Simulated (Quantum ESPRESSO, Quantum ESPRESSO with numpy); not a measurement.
# GaN: hole mobility, acoustic against temperature, fitted and tested on a withheld row

System: GaN, 1 Ga and 1 N in the cell, space group F-43m. Cell as run: a = 3.149, b = 3.149, c = 3.149 Å, angles 60.0, 60.0, 60.0°, 2 atoms. From the study “What limits the mobility in GaN”.

Method: DFT LDA, scalar-relativistic, plane waves, PseudoDojo norm-conserving pseudopotentials (Quantum ESPRESSO 7.5). Settings shared by all rows: cutoff 84 Ry, fixed occupations. The relaxation-time mobilities include in-scattering, computed again from the inputs after a first pass without it. The continuum model cannot tell whether a carrier traps itself on a few atoms, as holes do in many halides and oxides. Two models stand side by side: the polaron model dresses the carrier and counts polar modes alone, while the relaxation-time model keeps the bare mass and adds acoustic and impurity scattering, so their mobilities need not agree. Hellwarth's formula also reads low where kT is well under the phonon energy, by about 3kT/2ħω. These are closed-form models on parabolic, isotropic bands, good for trends.

Models at n = N_ionised = 1e16 cm^-3; no intervalley or optical deformation scattering.

The table, with one value held back:

```tsv
temperature (K)	hole mobility, acoustic (cm²/Vs)
100	2750
150	1500
200	972
300	529
400	344
500	246
700	?
```

**Question.** Choose a law, fit it, and give the withheld hole mobility, acoustic (temperature = 700 K).

**Law.** Phonon-limited mobilities often follow a power of the temperature over a limited range, a straight line of ln μ against ln T. Only rows from 200 K up are used. In symbols, ln μ = c0 + c1 ln T, with hole mobility, acoustic in cm²/Vs.

**Fit.** Least squares on 4 rows: the means are 5.80205 for ln T and 6.12407 for ln μ; the sums about the means are Sxx = 0.469506 and Sxy = -0.70391. So c1 = Sxy/Sxx = -1.4993 and c0 = 6.12407 − c1 × 5.80205 = 14.823.

```tsv
temperature (K)	ln T	ln μ	computed	fit	computed − fit
200	5.2983	6.8794	972	971.9	0.1
300	5.7038	6.2710	529	529.2	-0.2
400	5.9915	5.8406	344	343.8	0.2
500	6.2146	5.5053	246	246.0	0.0
```

The exponent is c1 = -1.5, so μ goes as T^-1.5 over this range. This recovers the T^(−3/2) law that the deformation-potential formula has built in.

**Prediction.** At temperature = 700 K, ln T = 6.5511, the fit gives ln μ = 5.0009, so the law predicts 148.6 cm²/Vs. The computed value is 149 cm²/Vs, within one unit of its last digit of the prediction. The row lies beyond the fitted rows, so this is an extrapolation.

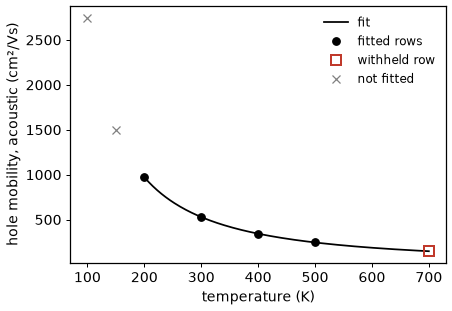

The rows, the fitted law and the withheld row.

Measured cost of this study's runs, whether or not they are used above (LDA, GaN, 2 atoms, cutoff 84 Ry), on shared hosts:

| program | run | k-mesh | dense mesh | hardware | runs | wall time |
| --- | --- | --- | --- | --- | --- | --- |
| Quantum ESPRESSO's pw.x | SCF | 8×8×8 | – | 4 MPI ranks of Arm Neoverse V1 | 5 | 3.5 to 8.2 s each |
| Quantum ESPRESSO's pw.x | cell relaxation | 10×10×10 | – | 4 MPI ranks of Arm Neoverse V1 | 1 | 25 s |
| Quantum ESPRESSO's pw.x | SCF | 10×10×10 | – | 4 MPI ranks of Arm Neoverse V1 | 1 | 7.1 s |
| Quantum ESPRESSO's pw.x | states at fixed density | 22×22×22 | 22×22×22 | 4 MPI ranks of Arm Neoverse V1 | 1 | 26 s |
| Quantum ESPRESSO's pw.x | bands at fixed density | – | – | 4 MPI ranks of Arm Neoverse V1 | 8 | 1.1 to 9.6 s each |
| Quantum ESPRESSO's pw.x | relaxation of atoms | 8×8×8 | – | 4 MPI ranks of Arm Neoverse V1 | 2 | 22 s each |
| Quantum ESPRESSO's ph.x | phonons by linear response | 10×10×10 | – | 4 MPI ranks of Arm Neoverse V1 | 1 | 2 min |
| Quantum ESPRESSO's dynmat.x | zone-centre modes, IR and Raman | 10×10×10 | – | 1 thread of Arm Neoverse V1 | 2 | 0.45 s each |

Each time is that of one step. Some steps read the files of earlier runs, which need not all be listed here.

[Launcher and loader lines and one remark on files are left out of these logs.]

[Logs are printed without paths, hosts, clocks, repeated set-up lines and the standing remarks that a program may print on its own settings, such as how far it seeks lower states.]

[Hosts, paths, dates, database ids (printed as entryN), source tags and the programs' standing remarks are cut or masked in the printed files.]
